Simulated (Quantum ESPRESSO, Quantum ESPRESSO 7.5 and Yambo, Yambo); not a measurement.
## TlCl (Fm-3m): G0W0 with Yambo, start to end

How does a plane-wave GW calculation on TlCl (Fm-3m) run from the first input to the gap?

Calculated with Quantum ESPRESSO 7.5 and Yambo 5.3.0; LDA and many-body steps on it, plane waves.

**1. The structure**

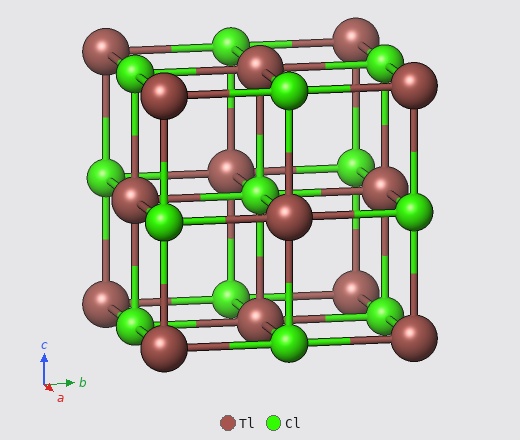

Start, viewed slightly off an axis; thallium brown, chlorine green. This picture shows the conventional cell, with its axes. Some periodic images of atoms are drawn too.

Coordinates:

```cif
data_structure
_symmetry_space_group_name_H-M 'P 1'
_symmetry_Int_Tables_number 1
_cell_length_a 4.5531
_cell_length_b 4.5531
_cell_length_c 4.5531
_cell_angle_alpha 60.000
_cell_angle_beta 60.000
_cell_angle_gamma 60.000
_cell_volume 66.74
loop_
_atom_site_label
_atom_site_type_symbol
_atom_site_fract_x
_atom_site_fract_y
_atom_site_fract_z
_atom_site_occupancy
Tl1 Tl 0.00000 0.00000 0.00000 1
Cl2 Cl 0.50000 0.50000 0.50000 1
```

The cell and positions are those that the Materials Project relaxed with its own functionals (PBE, PBE+U or r2SCAN), kept fixed. This is not the form that TlCl usually takes at ambient conditions. Spin-orbit coupling is left out unless a step names it.

**2. Ground state**

This step: Quantum ESPRESSO 7.5; DFT, LDA, plane waves, norm-conserving pseudopotentials.

The ground-state density comes first.

pw.in

```
&control
  calculation = 'scf'
  prefix = 'x'
  outdir = 'o'
  pseudo_dir = 'pseudo'
/
&system
  ibrav = 0
  nat = 2
  ntyp = 2
  ecutwfc = 54.0
  nbnd = 15
  force_symmorphic = .true.
/
&electrons
  conv_thr = 1e-10
  electron_maxstep = 80
  mixing_beta = 0.5
/
ATOMIC_SPECIES
  Tl 204.38 Tl.upf
  Cl 35.45 Cl.upf
CELL_PARAMETERS angstrom
  0.0000000000 3.2195507644 3.2195507644
  3.2195507644 0.0000000000 3.2195507644
  3.2195507644 3.2195507644 0.0000000000
ATOMIC_POSITIONS crystal
  Tl 0.0000000000 0.0000000000 0.0000000000
  Cl 0.5000000000 0.5000000000 0.5000000000
K_POINTS automatic
  6 6 6 0 0 0
```

Run with:

```bash
OMP_NUM_THREADS=1 mpirun -n 4 pw.x -nk 4 -in pw.in > pw.out
```

Output:

```text
Program PWSCF v.7.5 starts

     This program is part of the open-source Quantum ESPRESSO suite
     for quantum simulation of materials; please cite
         "P. Giannozzi et al., J. Phys.:Condens. Matter 21 395502 (2009);
         "P. Giannozzi et al., J. Phys.:Condens. Matter 29 465901 (2017);
         "P. Giannozzi et al., J. Chem. Phys. 152 154105 (2020);
     in publications or presentations arising from this work. More details at
     Message from routine setup:
     using ibrav=0 with symmetry is DISCOURAGED, use correct ibrav instead

     G-vector sticks info

     bravais-lattice index     =            0
     lattice parameter (alat)  =       8.6042  a.u.
     unit-cell volume          =     450.4146 (a.u.)^3
     number of atoms/cell      =            2
     number of atomic types    =            2
     number of electrons       =        20.00
     number of Kohn-Sham states=           15
     kinetic-energy cutoff     =      54.0000  Ry
     charge density cutoff     =     216.0000  Ry
     scf convergence threshold =      1.0E-10
     mixing beta               =       0.5000
     number of iterations used =            8  plain     mixing
     Exchange-correlation= SLA  PW   NOGX NOGC
                           (   1   4   0   0   0   0   0)

     celldm(1)=   8.604173  celldm(2)=   0.000000  celldm(3)=   0.000000
     celldm(4)=   0.000000  celldm(5)=   0.000000  celldm(6)=   0.000000

     crystal axes: (cart. coord. in units of alat)
               a(1) = (   0.000000   0.707107   0.707107 )
               a(2) = (   0.707107   0.000000   0.707107 )
               a(3) = (   0.707107   0.707107   0.000000 )

     reciprocal axes: (cart. coord. in units 2 pi/alat)
               b(1) = ( -0.707107  0.707107  0.707107 )
               b(2) = (  0.707107 -0.707107  0.707107 )
               b(3) = (  0.707107  0.707107 -0.707107 )
     Pseudo is Norm-conserving + core correction, Zval = 13.0
     Generated using ONCVPSP code by D. R. Hamann
     Using radial grid of 1936 points,  6 beta functions with:
     Pseudo is Norm-conserving + core correction, Zval =  7.0
     Generated using ONCVPSP code by D. R. Hamann
     Using radial grid of 1016 points,  6 beta functions with:
     Tl               13.00   204.38000     Tl( 1.00)
     Cl                7.00    35.45000     Cl( 1.00)

     48 Sym. Ops., with inversion, found

   Cartesian axes

     site n.     atom                  positions (alat units)
         1        Tl     tau(   1) = (   0.0000000   0.0000000   0.0000000  )
         2        Cl     tau(   2) = (   0.7071068   0.7071068   0.7071068  )

     number of k points=    16
                       cart. coord. in units 2pi/alat
        k(    1) = (   0.0000000   0.0000000   0.0000000), wk =   0.0092593
        k(    2) = (   0.1178511   0.1178511  -0.1178511), wk =   0.0740741
        k(    3) = (   0.2357023   0.2357023  -0.2357023), wk =   0.0740741
        k(    4) = (  -0.3535534  -0.3535534   0.3535534), wk =   0.0370370
        k(    5) = (   0.2357023   0.0000000  -0.0000000), wk =   0.0555556
        k(    6) = (   0.3535534   0.1178511  -0.1178511), wk =   0.2222222
        k(    7) = (  -0.2357023  -0.4714045   0.4714045), wk =   0.2222222
        k(    8) = (  -0.1178511  -0.3535534   0.3535534), wk =   0.2222222
        k(    9) = (   0.0000000  -0.2357023   0.2357023), wk =   0.1111111
        k(   10) = (   0.4714045   0.0000000  -0.0000000), wk =   0.0555556
     [... 4 further rows ...]
        k(   15) = (  -0.1178511  -0.3535534   0.5892557), wk =   0.2222222
        k(   16) = (  -0.7071068   0.2357023   0.0000000), wk =   0.1111111

     Dense  grid:    24045 G-vectors     FFT dimensions: (  45,  45,  45)

     Initial potential from superposition of free atoms

     starting charge      19.9964, renormalised to      20.0000
     Starting wfcs are   13 randomized atomic wfcs +    2 random wfcs

     per-process dynamical memory:    23.8 Mb

     Self-consistent Calculation

     iteration #  1     ecut=    54.00 Ry     beta= 0.50

     Threshold (ethr) on eigenvalues was too large:
     Diagonalizing with lowered threshold

     total energy              =    -154.25298001 Ry
     estimated scf accuracy    <       0.07454898 Ry

     iteration #  2     ecut=    54.00 Ry     beta= 0.50

     total energy              =    -154.27287243 Ry
     estimated scf accuracy    <       0.00866707 Ry

     iteration #  3     ecut=    54.00 Ry     beta= 0.50

     total energy              =    -154.27413093 Ry
     estimated scf accuracy    <       0.00072079 Ry

     iteration #  4     ecut=    54.00 Ry     beta= 0.50

     total energy              =    -154.27418694 Ry
     estimated scf accuracy    <       0.00001218 Ry

     iteration #  5     ecut=    54.00 Ry     beta= 0.50

     total energy              =    -154.27418704 Ry
     estimated scf accuracy    <       0.00000319 Ry

     iteration #  6     ecut=    54.00 Ry     beta= 0.50

     total energy              =    -154.27418756 Ry
     estimated scf accuracy    <       0.00000175 Ry

     iteration #  7     ecut=    54.00 Ry     beta= 0.50

     total energy              =    -154.27418770 Ry
     estimated scf accuracy    <       0.00000010 Ry

     iteration #  8     ecut=    54.00 Ry     beta= 0.50

     total energy              =    -154.27418772 Ry
     estimated scf accuracy    <          1.2E-09 Ry

     iteration #  9     ecut=    54.00 Ry     beta= 0.50

     End of self-consistent calculation

          k = 0.0000 0.0000 0.0000 (  2975 PWs)   bands (ev):

   -10.1951  -6.1724  -6.1724  -6.1724  -6.1567  -6.1567  -0.6363   1.7273
     1.7273   1.7273  10.2761  10.2761  10.2761  12.2328  12.2328

          k = 0.1179 0.1179-0.1179 (  2996 PWs)   bands (ev):

   -10.1523  -6.1725  -6.1724  -6.1724  -6.1567  -6.1567  -0.9451   1.7670
     1.7670   2.1670   8.5270   9.5005   9.5005  11.9333  12.7387

          k = 0.2357 0.2357-0.2357 (  2992 PWs)   bands (ev):

   -10.0639  -6.1919  -6.1919  -6.1743  -6.1369  -6.1369  -1.4017   1.8526
     1.8526   2.9974   6.5889   8.5050   8.5050  12.1036  13.8836

          k =-0.3536-0.3536 0.3536 (  2998 PWs)   bands (ev):

     [... further k-points ...]

     highest occupied, lowest unoccupied level (ev):     3.5212    5.6967

!    total energy              =    -154.27418772 Ry
     estimated scf accuracy    <          7.5E-11 Ry

     The total energy is the sum of the following terms:
     one-electron contribution =     -41.38030369 Ry
     hartree contribution      =      32.25664582 Ry
     xc contribution           =     -46.71054828 Ry
     ewald contribution        =     -98.43998158 Ry

     convergence has been achieved in   9 iterations

     XML data file, charge density, pseudopotentials, collected wavefunctions

=------------------------------------------------------------------------------=
   JOB DONE.
=------------------------------------------------------------------------------=
```

Elapsed: 4.8 s, on 4 MPI ranks of Arm Neoverse V1, shared host; peak memory 0.24 GiB; 19 s of CPU time.

This step gave:

```
total energy               : -2099.0073 eV
gap                        : 2.175 eV
k of the valence top       : 0, 0, -0.5
k of the conduction bottom : 0, 0, -0.5
least direct gap           : 2.175 eV
```

The gap is direct, at (0.000, 0.000, -0.500).

**3. Bands along the symmetry lines**

The cheap functional maps the bands first; the places of the edges decide which points the dearer methods must see.

pw.in

```
&control
  calculation = 'bands'
  prefix = 'x'
  outdir = 'o'
  pseudo_dir = 'pseudo'
/
&system
  ibrav = 0
  nat = 2
  ntyp = 2
  ecutwfc = 54.0
  nbnd = 16
  force_symmorphic = .true.
/
&electrons
  conv_thr = 1e-9
  electron_maxstep = 80
  diago_full_acc = .true.
  diago_thr_init = 5e-6
/
ATOMIC_SPECIES
  Tl 204.38 Tl.upf
  Cl 35.45 Cl.upf
CELL_PARAMETERS angstrom
  0.0000000000 3.2195507644 3.2195507644
  3.2195507644 0.0000000000 3.2195507644
  3.2195507644 3.2195507644 0.0000000000
ATOMIC_POSITIONS crystal
  Tl 0.0000000000 0.0000000000 0.0000000000
  Cl 0.5000000000 0.5000000000 0.5000000000
K_POINTS crystal
  50
  0.00000000 0.00000000 0.00000000 1
  0.06250000 0.00000000 0.06250000 1
  0.12500000 0.00000000 0.12500000 1
  0.18750000 0.00000000 0.18750000 1
  0.25000000 0.00000000 0.25000000 1
  0.31250000 0.00000000 0.31250000 1
  0.37500000 0.00000000 0.37500000 1
  0.43750000 0.00000000 0.43750000 1
  0.50000000 0.00000000 0.50000000 1
  0.51562500 0.03125000 0.51562500 1
  0.53125000 0.06250000 0.53125000 1
  0.54687500 0.09375000 0.54687500 1
  0.56250000 0.12500000 0.56250000 1
  0.57812500 0.15625000 0.57812500 1
  0.59375000 0.18750000 0.59375000 1
  0.60937500 0.21875000 0.60937500 1
  0.62500000 0.25000000 0.62500000 1
  0.37500000 0.37500000 0.75000000 1
  0.32812500 0.32812500 0.65625000 1
  0.28125000 0.28125000 0.56250000 1
  0.23437500 0.23437500 0.46875000 1
  0.18750000 0.18750000 0.37500000 1
  0.14062500 0.14062500 0.28125000 1
  0.09375000 0.09375000 0.18750000 1
  0.04687500 0.04687500 0.09375000 1
  0.00000000 0.00000000 0.00000000 1
  0.06250000 0.06250000 0.06250000 1
  0.12500000 0.12500000 0.12500000 1
  0.18750000 0.18750000 0.18750000 1
  0.25000000 0.25000000 0.25000000 1
  0.31250000 0.31250000 0.31250000 1
  0.37500000 0.37500000 0.37500000 1
  0.43750000 0.43750000 0.43750000 1
  0.50000000 0.50000000 0.50000000 1
  0.50000000 0.46875000 0.53125000 1
  0.50000000 0.43750000 0.56250000 1
  0.50000000 0.40625000 0.59375000 1
  0.50000000 0.37500000 0.62500000 1
  0.50000000 0.34375000 0.65625000 1
  0.50000000 0.31250000 0.68750000 1
  0.50000000 0.28125000 0.71875000 1
  0.50000000 0.25000000 0.75000000 1
  0.50000000 0.21875000 0.71875000 1
  0.50000000 0.18750000 0.68750000 1
  0.50000000 0.15625000 0.65625000 1
  0.50000000 0.12500000 0.62500000 1
  0.50000000 0.09375000 0.59375000 1
  0.50000000 0.06250000 0.56250000 1
  0.50000000 0.03125000 0.53125000 1
  0.50000000 0.00000000 0.50000000 1
```

Output:

```text
[banner, memory and clock lines left out]
Program PWSCF v.7.5 starts

     Atomic positions and unit cell read from directory:
     o/x.save/

     Message from routine setup:
     using ibrav=0 with symmetry is DISCOURAGED, use correct ibrav instead

     G-vector sticks info

     bravais-lattice index     =            0
     lattice parameter (alat)  =       8.6042  a.u.
     unit-cell volume          =     450.4146 (a.u.)^3
     number of atoms/cell      =            2
     number of atomic types    =            2
     number of electrons       =        20.00
     number of Kohn-Sham states=           16
     kinetic-energy cutoff     =      54.0000  Ry
     charge density cutoff     =     216.0000  Ry
     Exchange-correlation= SLA  PW   NOGX NOGC
                           (   1   4   0   0   0   0   0)

     celldm(1)=   8.604173  celldm(2)=   0.000000  celldm(3)=   0.000000
     celldm(4)=   0.000000  celldm(5)=   0.000000  celldm(6)=   0.000000

     crystal axes: (cart. coord. in units of alat)
               a(1) = (   0.000000   0.707107   0.707107 )
               a(2) = (   0.707107   0.000000   0.707107 )
               a(3) = (   0.707107   0.707107   0.000000 )

     reciprocal axes: (cart. coord. in units 2 pi/alat)
               b(1) = ( -0.707107  0.707107  0.707107 )
               b(2) = (  0.707107 -0.707107  0.707107 )
               b(3) = (  0.707107  0.707107 -0.707107 )
     Pseudo is Norm-conserving + core correction, Zval = 13.0
     Generated using ONCVPSP code by D. R. Hamann
     Using radial grid of 1936 points,  6 beta functions with:
     Pseudo is Norm-conserving + core correction, Zval =  7.0
     Generated using ONCVPSP code by D. R. Hamann
     Using radial grid of 1016 points,  6 beta functions with:
     Tl               13.00   204.38000     Tl( 1.00)
     Cl                7.00    35.45000     Cl( 1.00)

     48 Sym. Ops., with inversion, found

   Cartesian axes

     site n.     atom                  positions (alat units)
         1        Tl     tau(   1) = (   0.0000000   0.0000000   0.0000000  )
         2        Cl     tau(   2) = (   0.7071068   0.7071068   0.7071068  )

     number of k points=    50
                       cart. coord. in units 2pi/alat
        k(    1) = (   0.0000000   0.0000000   0.0000000), wk =   0.0400000
        k(    2) = (   0.0000000   0.0883883   0.0000000), wk =   0.0400000
        k(    3) = (   0.0000000   0.1767767   0.0000000), wk =   0.0400000
[...]
[... 38 further rows ...]
        k(   49) = (   0.0441942   0.7071068   0.0000000), wk =   0.0400000
        k(   50) = (   0.0000000   0.7071068   0.0000000), wk =   0.0400000

     Dense  grid:    24045 G-vectors     FFT dimensions: (  45,  45,  45)

     The potential is recalculated from file :
     o/x.save/charge-density

     Starting wfcs are   13 randomized atomic wfcs +    3 random wfcs

     Band Structure Calculation

     End of band structure calculation

          k = 0.0000 0.0000 0.0000 (  2975 PWs)   bands (ev):

   -10.1951  -6.1725  -6.1725  -6.1725  -6.1568  -6.1568  -0.6363   1.7273
     1.7273   1.7273  10.2761  10.2761  10.2761  12.2328  12.2328  12.2328

          k = 0.0000 0.0884 0.0000 (  3023 PWs)   bands (ev):

   -10.1866  -6.1735  -6.1705  -6.1705  -6.1605  -6.1559  -0.7030   1.7110
[...]
k = 0.0000 0.1768 0.0000 (  2998 PWs)   bands (ev):

[...]
k =-0.0000 0.2652 0.0000 (  2990 PWs)   bands (ev):

[...]
k = 0.0000 0.4419-0.0000 (  3030 PWs)   bands (ev):

[...]
k =-0.0000 0.5303 0.0000 (  3018 PWs)   bands (ev):

[...]
k = 0.0000 0.6187-0.0000 (  3018 PWs)   bands (ev):

[...]
k = 0.4640 0.4640-0.0000 (  3024 PWs)   bands (ev):

[...]
k = 0.3315 0.3315-0.0000 (  3024 PWs)   bands (ev):

[...]
k = 0.3094 0.7071-0.0000 (  3028 PWs)   bands (ev):

[...]
k = 0.2210 0.7071-0.0000 (  3028 PWs)   bands (ev):

[...]
k = 0.1768 0.7071-0.0000 (  3016 PWs)   bands (ev):

[...]
k = 0.0442 0.7071 0.0000 (  3014 PWs)   bands (ev):

[...]
k = 0.0000 0.7071 0.0000 (  3026 PWs)   bands (ev):

   -10.0469  -6.1989  -6.1322  -6.1135  -6.1135  -6.0394  -0.1360   0.4434
     1.2500   1.2500   8.3561   9.5963   9.5963   9.7523  14.8550  15.9628

     XML data file, pseudopotentials, collected wavefunctions
```

The job ended after 5.2 s (4 MPI ranks; peak memory 0.22 GiB; 21 s of CPU time).

Numbers from this step:

| Quantity | Value |
| --- | --- |
| gap | 2.175 eV |
| k of the valence top | 0.5, 0.5, 0.5 |
| k of the conduction bottom | 0.5, 0.5, 0.5 |
| least direct gap | 2.175 eV |

The gap is 2.175 eV, as in the run before at this level.

Electronic bands along the path, in eV, zero at the top of the highest filled band:

```csv
point,band 7,band 8,band 9,band 10,band 11,band 12,band 13,band 14
Γ,-4.16,-1.79,-1.79,-1.79,6.75,6.75,6.75,8.71
X,-3.66,-3.08,-2.27,-2.27,4.83,6.08,6.08,6.23
U,-4.33,-2.85,-2.03,-1.35,4.18,4.80,5.42,7.97
jump to K,-4.33,-2.85,-2.03,-1.35,4.18,4.80,5.42,7.97
Γ,-4.16,-1.79,-1.79,-1.79,6.75,6.75,6.75,8.71
L,-5.11,-1.62,-1.62,0.00,2.18,4.60,4.60,9.10
W,-4.24,-2.68,-2.68,-0.91,4.22,4.87,4.87,9.58
X,-3.66,-3.08,-2.27,-2.27,4.83,6.08,6.08,6.23
```

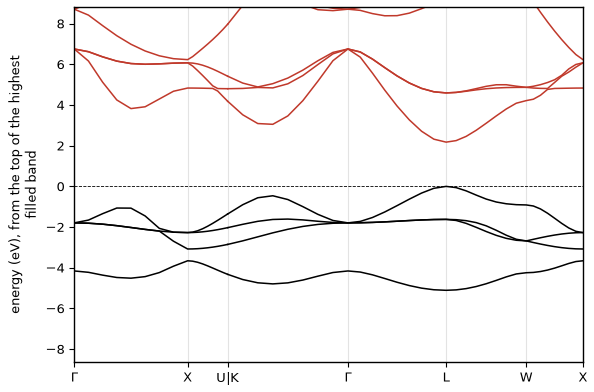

Electronic bands along the path; lines of filled and empty bands in two colours.

(Continued in part 2 of 3.)

[Paths, hosts, dates, memory and timing lines, banners, echoed tables and standing remarks are left out of the program output.]

[Logs are printed without paths, hosts, clocks, repeated set-up lines and the standing remarks that a program may print on its own settings, such as how far it seeks lower states.]

[Runs of the session that timed out or met a known fault of the program may be left out.]

[Hosts, paths, dates, database ids (printed as entryN), source tags and the programs' standing remarks are cut or masked in the printed files.]
